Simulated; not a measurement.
# Collinear magnetic orders of LiCuO2

Does LiCuO2 prefer parallel or opposed moments?

Program: an electronic-structure code. Level of theory: PBEsol with U = 6 eV on Cu d; plane-wave spin-polarised DFT, collinear, default PAW files, self-consistent single point. Results are calculated unless marked as measured.

**1. The structure**

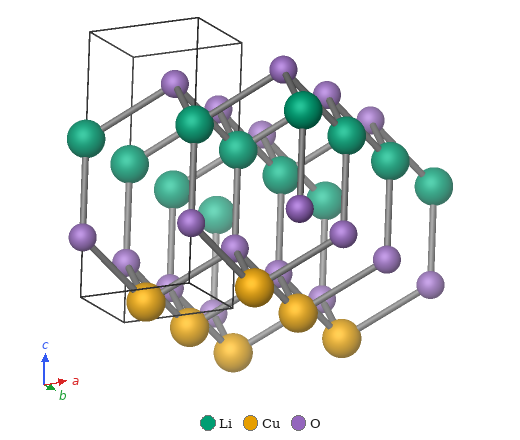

Start, viewed from a free direction; lithium teal, copper orange, oxygen purple. 2×3×1 cells are drawn. Some periodic images of atoms are drawn too.

**2. Order 1, typed as ferro +**

The first start has every moment pointing the same way.

input.yaml

```yaml
crystal:
  lattice:
    - [2.9684615651, 0.0, 0.0]
    - [-1.4842307826, 2.5707631255, 0.0]
    - [0.0, 0.0, 5.09045]
  atoms:
    - { symbol: Li, position: [0.0, 0.0, 0.596475] }
    - { symbol: Cu, position: [0.33333333, 0.66666667, 0.027457], spin: 1.0 }
    - { symbol: O, position: [0.66666667, 0.33333333, 0.799763] }
    - { symbol: O, position: [0.0, 0.0, 0.225305] }
magnetization:
  spin_polarized: true
kpoints:
  mp_grid: { grid: [10, 10, 6] }
hamiltonian:
  xc: pbesol
  hubbard: { sites: [{ species: Cu, l: d, u_eff: 6.0 }] }
scf:
  occupations: { method: fermi_dirac, width: 0.1 }
checkpoint:
  write: ground.run
  compress: false
  write_wavefunctions: false
  write_every: 100000
output:
  write_density: true
  write_potential: true
  elf: true
  volumetric_format: npy
```

The run is started by

```
dft run input.yaml --threads 2 --pin off --max-ram 5120MiB --backend cpu --events-out ev --progress --plain --runs-dir out
```

Numbers of over 12 decimals in the logs are rounded to 6 here.

What it wrote:

```text
Li: projections on atomic orbitals take those of the free atom 1s2 2s1, of charge +0.00 (hamiltonian.pseudopotentials.projection_atoms); the dataset's partial waves leave at most 8.9e-11 of an orbital's norm unspanned inside its sphere
Cu: projections on atomic orbitals take those of the free atom [Ne] 3s2 3p6 3d10 4s1, of charge +0.00 (hamiltonian.pseudopotentials.projection_atoms); the dataset's partial waves leave at most 2.0e-6 of an orbital's norm unspanned inside its sphere
O: projections on atomic orbitals take those of the free atom [He] 2s2 2p4, of charge +0.00 (hamiltonian.pseudopotentials.projection_atoms); the dataset's partial waves leave at most 1.9e-8 of an orbital's norm unspanned inside its sphere
Engine: dft, aarch64-unknown-linux-gnu
Pseudopotentials: kind: paw
Pseudopotential: Li, paw, valence charge 3, recommended cutoff 420 eV (normal), Li.paw
Pseudopotential: Cu, paw, valence charge 19, recommended cutoff 420 eV (normal), Cu.paw
Pseudopotential: O, paw, valence charge 6, recommended cutoff 420 eV (normal), O.paw
Functional definition: PBEsol
  exchange = pbesol_x
  correlation = pbesol_c
Crystal: 4 atoms, lattice volume = 38.846 Å³
Basis set: ecut = 420 eV, 749 PW (Γ)
Bands: 22, of which v1, the nominal top of the filled ones, is band 17 counted from 1 (16 counted from 0)
Symmetry: 6 space group operations
Space group: P3m1 (ITA 156), of the structure as read, at distance tolerance 3.4e-5 Å
Magnetic group: BNS 156.49 (UNI 1279), of the structure as read, at distance tolerance 3.4e-5 Å
k-points: 72 of 600 (time reversal used)
Non-local potential: Li, projectors of the file, l = 0: 3, l = 1: 2, l = 2: 1
Non-local potential: Cu, projectors of the file, l = 0: 3, l = 1: 2, l = 2: 3, l = 3: 1
Non-local potential: O, projectors of the file, l = 0: 2, l = 1: 2, l = 2: 1
PAW form: soft (Blöchl's): semilocal exchange-correlation on the pseudo side does not see the compensation charge
PAW frozen core: Cu, regenerated for the run's functional, and the local potential with it (the file was generated under x = pbe(κ = 0.804, μ = 0.219515), c = pbe(β = 0.066725))
PAW frozen core: O, regenerated for the run's functional, and the local potential with it (the file was generated under x = pbe(κ = 0.804, μ = 0.219515), c = pbe(β = 0.066725))
PAW one-centre angular grid: Li, 110 points (default); XC on 64 Gauss nodes
PAW one-centre angular grid: Cu, 590 points (default); XC on 64 Gauss nodes
PAW one-centre angular grid: O, 110 points (default); XC on 64 Gauss nodes
Initial density: superposition of atomic densities (chi_scale 0.1, normalization cell, long waves kept (reshape's long-wave potential 0.15 eV rms))
Starting moments: Σ|m| = 1 μB on 1 of 4 sites
Initial wavefunctions: pseudopotential atomic-orbital guess
Functional: x = pbesol(κ = 0.804, μ = 0.123457), c = pbesol(β = 0.046)
SCF iter   1: F=—  HF=-7911.469247 eV  |F-HF|=—  |Δ(HF+E_count)|=         —  Δρ=1.48e-1 (↑5.68e-2 ↓1.48e-1)  dr2=1.14e1  dr2_m=1.70e0  M=0.261 μB ∫|m|=0.269 μB  β_m=0.30  ethr=3.10e-3  ⟨swp⟩=4.6  Hψ=11866  notcnv=0
preconditioner: auto → Kerker (q_TF=auto, 2.668 Å⁻¹)  [metal: Δε(μ)=0.019 eV  Ē_g=14.592 eV  σ=0.100 eV  W_gap=0.05  n_scr=10 (ndim 8)  ℏωp=29.2 eV  f_vac=0.000  D(μ)=2.40/eV (n_scr^D=22)]
spin=Collinear: Kerker preconditioning applied to the charge; magnetization (m = ρ↑ − ρ↓) channel mixes plain (no charge-response kernel on spin).
SCF iter   2: F=—  HF=-7910.218603 eV  |F-HF|=—  |Δ(HF+E_count)|=    1.25e0  Δρ=4.14e-2 (↑4.14e-2 ↓3.52e-2)  dr2=6.19e-1  dr2_m=2.97e-1  M=0.825 μB ∫|m|=0.828 μB  β_m=0.30  ethr=3.10e-3  ⟨swp⟩=2.1  Hψ=7353  notcnv=0
SCF iter   3: F=—  HF=-7910.293654 eV  |F-HF|=—  |Δ(HF+E_count)|=   7.51e-2  Δρ=2.51e-2 (↑2.33e-2 ↓2.51e-2)  dr2=2.55e-1  dr2_m=1.56e-1  M=0.953 μB ∫|m|=0.959 μB  β_m=0.30  ethr=1.82e-3  ⟨swp⟩=2.0  Hψ=6260  notcnv=0
SCF iter   4: F=—  HF=-7910.441110 eV  |F-HF|=—  |Δ(HF+E_count)|=   1.47e-1  Δρ=2.07e-2 (↑2.07e-2 ↓1.96e-2)  dr2=1.78e-1  dr2_m=1.07e-1  M=1.204 μB ∫|m|=1.212 μB  β_m=1.00  ethr=7.50e-4  ⟨swp⟩=2.0  Hψ=5164  notcnv=0
SCF iter   5: F=—  HF=-7910.623758 eV  |F-HF|=—  |Δ(HF+E_count)|=   1.83e-1  Δρ=1.72e-2 (↑1.63e-2 ↓1.72e-2)  dr2=2.51e-2  dr2_m=8.81e-2  M=1.562 μB ∫|m|=1.586 μB  β_m=1.00  ethr=5.23e-4  ⟨swp⟩=2.1  Hψ=6468  notcnv=0
SCF iter   6: F=—  HF=-7910.682760 eV  |F-HF|=—  |Δ(HF+E_count)|=   5.90e-2  Δρ=2.40e-2 (↑1.10e-2 ↓2.40e-2)  dr2=1.47e-1  dr2_m=8.43e-2  M=1.817 μB ∫|m|=1.854 μB  β_m=1.00  ethr=7.38e-5  ⟨swp⟩=2.0  Hψ=7006  notcnv=0
SCF iter   7: F=—  HF=-7910.727408 eV  |F-HF|=—  |Δ(HF+E_count)|=   4.46e-2  Δρ=2.76e-2 (↑7.15e-3 ↓2.76e-2)  dr2=3.08e-1  dr2_m=4.06e-2  M=1.833 μB ∫|m|=1.882 μB  β_m=0.30  ethr=7.38e-5  ⟨swp⟩=2.0  Hψ=6547  notcnv=0
SCF iter   8: F=—  HF=-7910.781722 eV  |F-HF|=—  |Δ(HF+E_count)|=   5.43e-2  Δρ=1.02e-2 (↑6.13e-3 ↓1.02e-2)  dr2=5.00e-2  dr2_m=8.15e-3  M=1.894 μB ∫|m|=1.946 μB  β_m=0.30  ethr=7.38e-5  ⟨swp⟩=2.0  Hψ=6754  notcnv=0
SCF iter   9: F=—  HF=-7910.810087 eV  |F-HF|=—  |Δ(HF+E_count)|=   2.84e-2  Δρ=6.58e-3 (↑6.58e-3 ↓3.88e-3)  dr2=7.14e-3  dr2_m=7.34e-3  M=1.930 μB ∫|m|=1.986 μB  β_m=1.00  ethr=7.38e-5  ⟨swp⟩=1.0  Hψ=3176  notcnv=0
SCF iter  10: F=—  HF=-7910.828334 eV  |F-HF|=—  |Δ(HF+E_count)|=   1.82e-2  Δρ=3.49e-3 (↑3.49e-3 ↓1.59e-3)  dr2=3.64e-3  dr2_m=1.12e-3  M=1.952 μB ∫|m|=2.017 μB  β_m=1.00  ethr=2.10e-5  ⟨swp⟩=2.0  Hψ=4768  notcnv=0
[...]
spin-set hold released at iteration 18 (site moments' squared step at or under half its running peak, from the soft ceiling on): the magnetisation degrees of freedom join the quasi-Newton model from the next iteration; the mixer history was flushed
[...]
SCF iter  20: F=—  HF=-7910.868036 eV  |F-HF|=—  |Δ(HF+E_count)|=   1.97e-3  Δρ=5.67e-3 (↑5.67e-3 ↓4.15e-3)  dr2=6.45e-3  dr2_m=7.98e-3  M=1.986 μB ∫|m|=2.057 μB  β_m=0.44  ethr=1.46e-6  ⟨swp⟩=2.0  Hψ=6784  notcnv=0
SCF iter  21: F=—  HF=-7910.870050 eV  |F-HF|=—  |Δ(HF+E_count)|=   2.01e-3  Δρ=6.98e-3 (↑1.79e-3 ↓6.98e-3)  dr2=6.36e-3  dr2_m=6.53e-3  M=1.984 μB ∫|m|=2.057 μB  β_m=0.75  ethr=1.46e-6  ⟨swp⟩=2.0  Hψ=5545  notcnv=0
SCF iter  22: F=—  HF=-7910.871454 eV  |F-HF|=—  |Δ(HF+E_count)|=   1.40e-3  Δρ=2.33e-3 (↑4.52e-4 ↓2.33e-3)  dr2=2.11e-3  dr2_m=4.75e-4  M=1.983 μB ∫|m|=2.059 μB  β_m=0.76  ethr=1.46e-6  ⟨swp⟩=2.0  Hψ=5763  notcnv=0
SCF iter  23: F=—  HF=-7910.871178 eV  |F-HF|=—  |Δ(HF+E_count)|=   2.76e-4  Δρ=5.03e-4 (↑2.23e-4 ↓5.03e-4)  dr2=1.53e-4  dr2_m=1.33e-5  M=1.984 μB ∫|m|=2.060 μB  β_m=0.72  ethr=1.46e-6  ⟨swp⟩=2.1  Hψ=4881  notcnv=0
SCF iter  24: F=—  HF=-7910.871212 eV  |F-HF|=—  |Δ(HF+E_count)|=   3.39e-5  Δρ=2.84e-4 (↑1.28e-4 ↓2.84e-4)  dr2=4.18e-5  dr2_m=4.75e-6  M=1.984 μB ∫|m|=2.060 μB  β_m=0.70  ethr=4.51e-7  ⟨swp⟩=2.3  Hψ=4162  notcnv=0
SCF iter  25: F=—  HF=-7910.871218 eV  |F-HF|=—  |Δ(HF+E_count)|=   6.77e-6  Δρ=3.76e-5 (↑3.44e-5 ↓3.76e-5)  dr2=1.40e-6  dr2_m=2.44e-7  M=1.984 μB ∫|m|=2.061 μB  β_m=0.85  ethr=1.23e-7  ⟨swp⟩=2.5  Hψ=4503  notcnv=0
SCF iter  26: F=—  HF=-7910.871219 eV  |F-HF|=—  |Δ(HF+E_count)|=   4.83e-7  Δρ=1.33e-5 (↑1.33e-5 ↓1.26e-5)  dr2=5.12e-7  dr2_m=1.73e-8  M=1.984 μB ∫|m|=2.061 μB  β_m=0.93  ethr=4.10e-9  ⟨swp⟩=1.8  Hψ=3702  notcnv=0
SCF iter  27: F=—  HF=-7910.871219 eV  |F-HF|=—  |Δ(HF+E_count)|=   1.57e-7  Δρ=2.19e-5 (↑4.04e-6 ↓2.19e-5)  dr2=2.54e-7  dr2_m=4.04e-8  M=1.984 μB ∫|m|=2.061 μB  β_m=0.96  ethr=1.51e-9  ⟨swp⟩=2.1  Hψ=4422  notcnv=0
SCF iter  28: F=—  HF=-7910.871219 eV  |F-HF|=—  |Δ(HF+E_count)|=   1.64e-8  Δρ=1.50e-5 (↑3.03e-6 ↓1.50e-5)  dr2=1.21e-7  dr2_m=1.34e-8  M=1.984 μB ∫|m|=2.061 μB  β_m=0.83  ethr=7.46e-10  ⟨swp⟩=1.2  Hψ=3219  notcnv=0
SCF iter  29: F=-7910.871219 eV  HF=-7910.871219 eV  |F-HF|=3.77e-8  |Δ(HF+E_count)|=   1.14e-8  Δρ=8.81e-6 (↑1.40e-6 ↓8.81e-6)  dr2=2.61e-8  dr2_m=5.27e-9  M=1.984 μB ∫|m|=2.061 μB  ethr=2.94e-10  ⟨swp⟩=2.4  Hψ=6932  notcnv=0
SCF 1 converged in 29 iterations: F = -7910.871219 eV  dr2 = 2.61e-8
  greatest PAW one-centre occupation: 1.000 electrons in one spin orbital (limit 2), on the Cu atom at site 1 (counted from 0), in its partial waves of l = 0
SCF converged after 29 iterations
Magnetization: 1.9840 μB (17.9920 up, 16.0080 down)
Absolute magnetization: 2.0580 μB (∫|ρ↑−ρ↓|, with the PAW one-centre terms)
Spin contamination: 0.0049 ħ² per cell (⟨S²⟩ above its minimum at these occupations)
Per-site moments (μB) at R_I (Å): [(0.010671, 0.779387), (0.828343, 0.819991), (0.441062, 0.825837), (0.586043, 0.779387)]
Free energy (F): -7910.871219 eV
Harris-Foulkes:  -7910.871219 eV  (|F-HF|=3.77e-8)
Internal energy: -7910.863303 eV  (E = F + TS)
E sigma→0 (E₀):  -7910.867261 eV
Entropy (-TS):   -0.007916 eV (-1.979 meV/atom)
Fermi energy:    7.050326 eV
--- Per-component energies (eV) ---
  E_band       = -632.361767
  E_kinetic    = 664.647835
  E_local      = -6715.207019  (includes V_loc(G=0)·N_el)
  E_nonlocal   = 449.967145
  E_hartree    = 2912.490572
  E_xc         = -244.027377
  E_vxc        = -314.413389  (∫ρ·V_xc dr)
  E_hubbard    = 1.488065  (on-site DFT+U / exact-exchange correction)
  E_vhub       = -24.713121  (the Hubbard potential's part of the band-sum identity)
  E_paw        = -1942.700107  (= ΣΔE_a)
  E_vpaw       = -517.615855  (= ΣTr[D̂ρ^β])
  E_aug_tail   = 0.005089  (compensation charges beyond the density's cutoff)
  E_ewald      = -3037.804284
  E_core_change = 0.276778  (= ΣΔE_core)
  E_smearing   = -0.007916  (= −TS)
  E_closure    = -0.000000  (closes the sum)
  Σ components = -7910.871219   (vs F -7910.871219, Δ=0.00e0)
--- Band table (eV; the first three rows and the last of 144) ---
  k-point 0 ↑: bands = [... 13 lower, 5.3892, 5.6271, 5.6271, 6.7490, 6.7490, 11.3574, 15.1270, 17.6041, ... 1 higher]
  k-point 1 ↑: bands = [... 13 lower, 5.1954, 5.6105, 5.6105, 6.7687, 6.7687, 11.6449, 14.8717, 17.6019, ... 1 higher]
  k-point 2 ↑: bands = [... 13 lower, 4.7632, 5.5778, 5.5778, 6.8052, 6.8052, 12.3543, 14.2341, 17.5570, ... 1 higher]
  k-point 71 ↓: bands = [... 13 lower, 4.1991, 4.5917, 5.0502, 7.6380, 8.1166, 15.6246, 17.3310, 18.0959, ... 1 higher]
Occupation matrices written to <dir>
```

It took 18 s on 2 threads of Arm Neoverse V1, shared host; peak memory 0.45 GiB.

Reading the cycles: dr2 is the Hartree energy of the density residual (eV), the measure of convergence; HF is the Harris–Foulkes estimate of the energy, which meets the free energy F at convergence.

Site moment by atom:

```
atom  site moment (μB)
 Li1             0.011
 Cu2             0.828
  O3             0.441
  O4             0.586
```

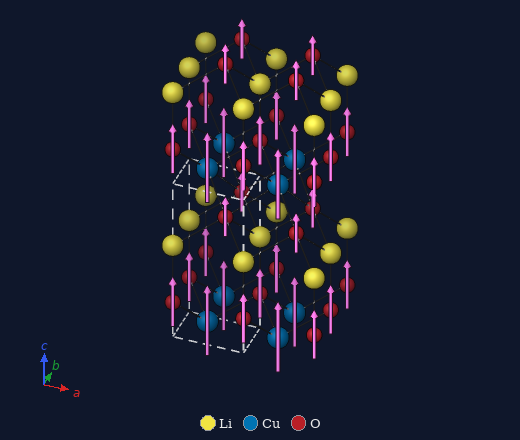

Site moment as arrows, the longest 0.828 μB. Up and down stand for the sign. Arrows give size and sign along the axis of quantisation, drawn up and down the page. 2×2×2 cells are drawn. Some periodic images of atoms are drawn too.

The run ends ferromagnetic, with moments up to 0.828 μB.

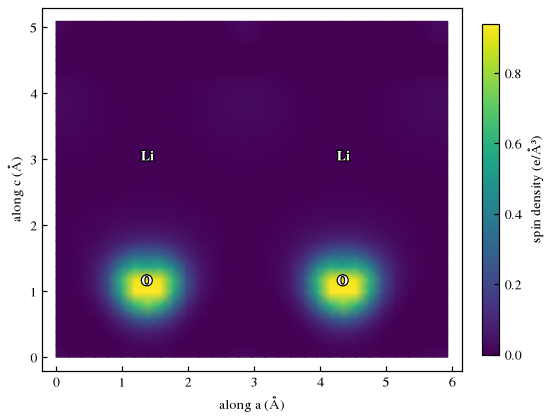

Spin density in the ac plane at fractional y = 0.000, with atoms of Li and O within 0.2 Å of it. The map starts off the cell's origin, so that atoms lie inside it.

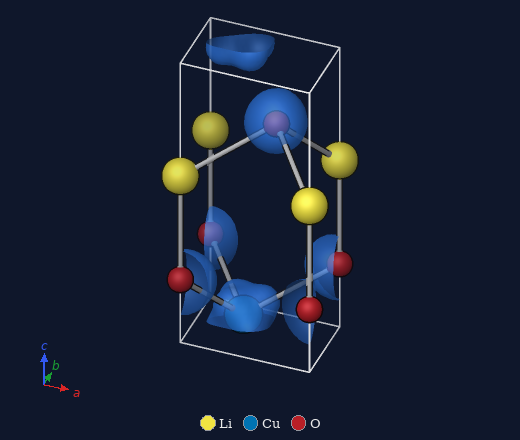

Surface of spin density = 0.19 e/Å³, which holds about 70 % of the integral of its size.

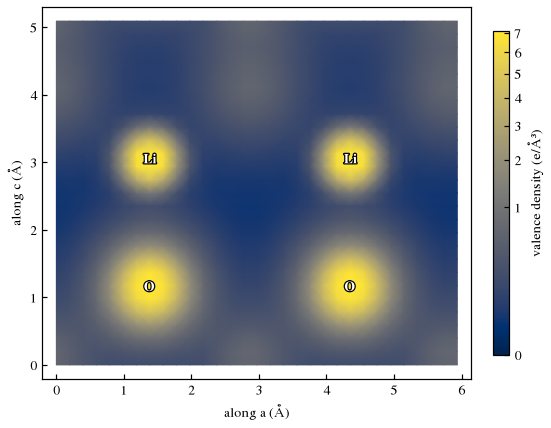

Valence density in the ac plane at fractional y = 0.000, with atoms of Li and O within 0.2 Å of it. It is the smooth field of the valence electrons, not physical close to the nuclei. The map starts off the cell's origin, so that atoms lie inside it. The colour scale is stretched toward low values.

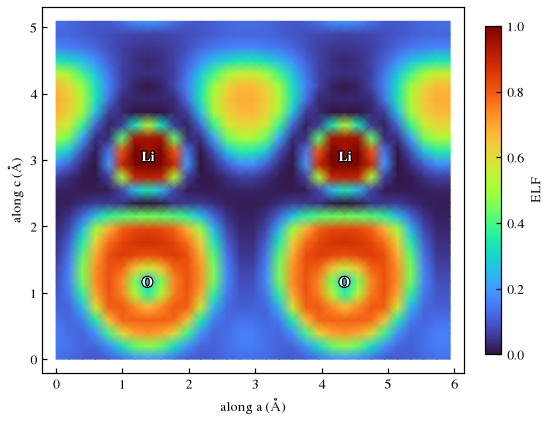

ELF in the ac plane at fractional y = 0.000, with atoms of Li and O within 0.2 Å of it. It is the smooth field of the valence electrons, not physical close to the nuclei. The map starts off the cell's origin, so that atoms lie inside it.

**3. Start 2: antiferro q=(0,1/2,0) +−**

Wavevectors q are in fractions of the reciprocal vectors of the first cell as typed.

Opposed moments come next; the k mesh has the same density, so that energies compare.

The shells start from the occupation matrices of the lowest run so far, in the hope that the orders share one orbital state.

This order needs a doubled cell of 8 atoms.

input.yaml

```yaml
crystal:
  lattice:
    - [2.9684615651, 0.0, 0.0]
    - [-2.9684615652, 5.141526251, 0.0]
    - [0.0, 0.0, 5.09045]
  atoms:
    - { symbol: Li, position: [0.0, 0.0, 0.596475] }
    - { symbol: Li, position: [0.0, 0.5, 0.596475] }
    - { symbol: Cu, position: [0.33333333, 0.333333335, 0.027457], spin: 1.0 }
    - { symbol: Cu, position: [0.33333333, 0.833333335, 0.027457], spin: -1.0 }
    - { symbol: O, position: [0.66666667, 0.166666665, 0.799763] }
    - { symbol: O, position: [0.66666667, 0.666666665, 0.799763] }
    - { symbol: O, position: [0.0, 0.0, 0.225305] }
    - { symbol: O, position: [0.0, 0.5, 0.225305] }
magnetization:
  spin_polarized: true
kpoints:
  mp_grid: { grid: [10, 5, 6] }
hamiltonian:
  xc: pbesol
  hubbard:
    occupation_matrices:
      a1_more:
        matrix:
          - [0.998, 0.0, 0.0, 0.0, 0.0]
          - [0.0, 0.9958, 0.0, 0.0, 0.0016]
          - [0.0, 0.0, 0.9958, 0.0016, 0.0]
          - [0.0, 0.0, 0.0016, 0.9969, 0.0]
          - [0.0, 0.0016, 0.0, 0.0, 0.9969]
      a1_less:
        matrix:
          - [0.995, 0.0, 0.0, 0.0, 0.0]
          - [0.0, 0.7656, 0.0, 0.0, 0.1767]
          - [0.0, 0.0, 0.7656, 0.1767, 0.0]
          - [0.0, 0.0, 0.1767, 0.8598, 0.0]
          - [0.0, 0.1767, 0.0, 0.0, 0.8598]
    sites:
      - { site: 2, l: d, u_eff: 6.0, starting_ns: [{ spin: up, occupation_matrix: a1_more }, { spin: down, occupation_matrix: a1_less }] }
      - { site: 3, l: d, u_eff: 6.0, starting_ns: [{ spin: up, occupation_matrix: a1_less }, { spin: down, occupation_matrix: a1_more }] }
scf:
  occupations: { method: fermi_dirac, width: 0.1 }
  lower_state_search: "off"
checkpoint:
  write: ground.run
  compress: false
  write_wavefunctions: false
  write_every: 100000
```

What it wrote:

```text
[...]
Crystal: 8 atoms, lattice volume = 77.693 Å³
Basis set: ecut = 420 eV, 1509 PW (Γ)
Bands: 43, of which v1, the nominal top of the filled ones, is band 34 counted from 1 (33 counted from 0)
Symmetry: 2 space group operations
[...]
k-points: 96 of 300 (time reversal used)
[...]
Starting moments: Σ|m| = 2 μB on 2 of 8 sites
Starting magnetic order: antiferromagnet; a translation exchanges its spin sublattices: spin-degenerate at every k-point
[...]
SCF iter   1: F=—  HF=-15822.232523 eV  |F-HF|=—  |Δ(HF+E_count)|=         —  Δρ=9.25e-2 (↑9.25e-2 ↓9.25e-2)  dr2=1.67e1  dr2_m=2.07e0  M=0.000 μB ∫|m|=1.073 μB  β_m=0.30  ethr=3.10e-3  ⟨swp⟩=5.5  Hψ=14395  notcnv=0  defer=43
[...]
SCF iter  15: F=—  HF=-15821.548990 eV  |F-HF|=—  |Δ(HF+E_count)|=   2.50e-4  Δρ=1.56e-4 (↑1.56e-4 ↓1.56e-4)  dr2=1.50e-5  dr2_m=1.26e-5  M=0.000 μB ∫|m|=3.013 μB  β_m=0.30  ethr=2.89e-8  ⟨swp⟩=2.0  Hψ=7195  notcnv=0  defer=200
[...]
spin-set hold released at iteration 15 (site moments contracting): the magnetisation degrees of freedom join the quasi-Newton model from the next iteration; the mixer history was flushed
SCF iter  16: F=—  HF=-15821.549109 eV  |F-HF|=—  |Δ(HF+E_count)|=   1.19e-4  Δρ=1.68e-4 (↑1.68e-4 ↓1.68e-4)  dr2=3.69e-5  dr2_m=9.64e-6  M=0.000 μB ∫|m|=3.016 μB  β_m=0.65  ethr=2.20e-8  ⟨swp⟩=2.0  Hψ=7159  notcnv=0  defer=200
[...]
SCF iter  23: F=-15821.549295 eV  HF=-15821.549295 eV  |F-HF|=1.33e-8  |Δ(HF+E_count)|=   7.20e-8  Δρ=6.29e-6 (↑6.29e-6 ↓6.29e-6)  dr2=4.39e-8  dr2_m=1.00e-8  M=0.000 μB ∫|m|=3.023 μB  ethr=1.47e-10  ⟨swp⟩=2.3  Hψ=7810  notcnv=0
SCF 1 converged in 23 iterations: F = -15821.549295 eV  dr2 = 4.39e-8
[...]
SCF converged after 23 iterations
Magnetization: 0.0000 μB (34.0000 up, 34.0000 down)
Absolute magnetization: 3.0621 μB (∫|ρ↑−ρ↓|, with the PAW one-centre terms)
[...]
Per-site moments (μB) at R_I (Å): [(0.00768451, 0.779387), (-0.00768451, 0.779387), (0.823105, 0.819991), (-0.823105, 0.819991), (0.139745, 0.825837), (-0.139745, 0.825837), (-0.199073, 0.779387), (0.199073, 0.779387)]
Free energy (F): -15821.549295 eV
[...]
Internal energy: -15821.522402 eV  (E = F + TS)
E sigma→0 (E₀):  -15821.535848 eV
Entropy (-TS):   -0.026893 eV (-3.362 meV/atom)
Fermi energy:    7.061392 eV
[...]
--- Specified on-site occupations, and those of the state reported ---
  electrons in the specified blocks: 18.4584 specified, 18.4217 found
  site 2 (l=d) ↓: largest change of an orbital's occupation 0.0136; electrons 4.2458 specified, 4.2371 found; spectral distance 0.0142
  site 3 (l=d) ↑: largest change of an orbital's occupation 0.0136; electrons 4.2458 specified, 4.2371 found; spectral distance 0.0142
[...]
Occupation matrices written to <dir>
```

Run time: 33 s. Hardware: 2 threads; peak memory 0.69 GiB.

Site moment by atom:

```
atom  site moment (μB)
 Li1             0.008
 Li2            -0.008
 Cu3             0.823
 Cu4            -0.823
  O5             0.140
  O6            -0.140
  O7            -0.199
  O8             0.199
```

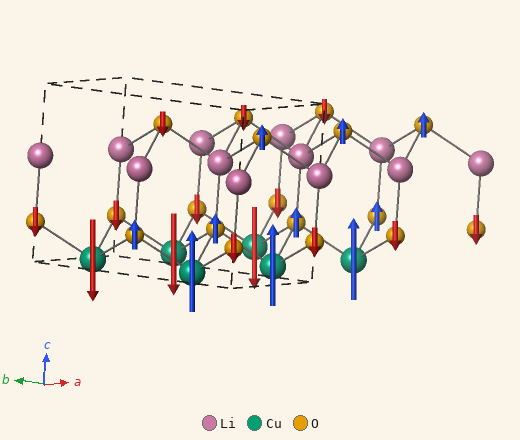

Site moment as arrows, the longest 0.823 μB. Up and down stand for the sign. Arrows give size and sign along the axis of quantisation, drawn up and down the page. Each arrow also spans its atom, so small moments look longer than they are. The two directions have two colours. 3×1×1 cells are drawn. Some periodic images of atoms are drawn too.

The run ends antiferromagnetic, with moments up to 0.823 μB, 24.1 meV an atom above the first run in free energy.

(Part 1 of 2 ends here.)

[Logs and program files are shortened in this print: banners, set-up blocks, solver, clock and traceback lines can be left out without a mark of their own.]

[Logs are printed without paths, hosts, clocks, repeated set-up lines and the standing remarks that a program may print on its own settings, such as how far it seeks lower states.]

[Hosts, paths, dates, database ids (printed as entryN), source tags and the programs' standing remarks are cut or masked in the printed files.]

[Where a cell is said to come from a database of computed structures, the database is the Materials Project.]
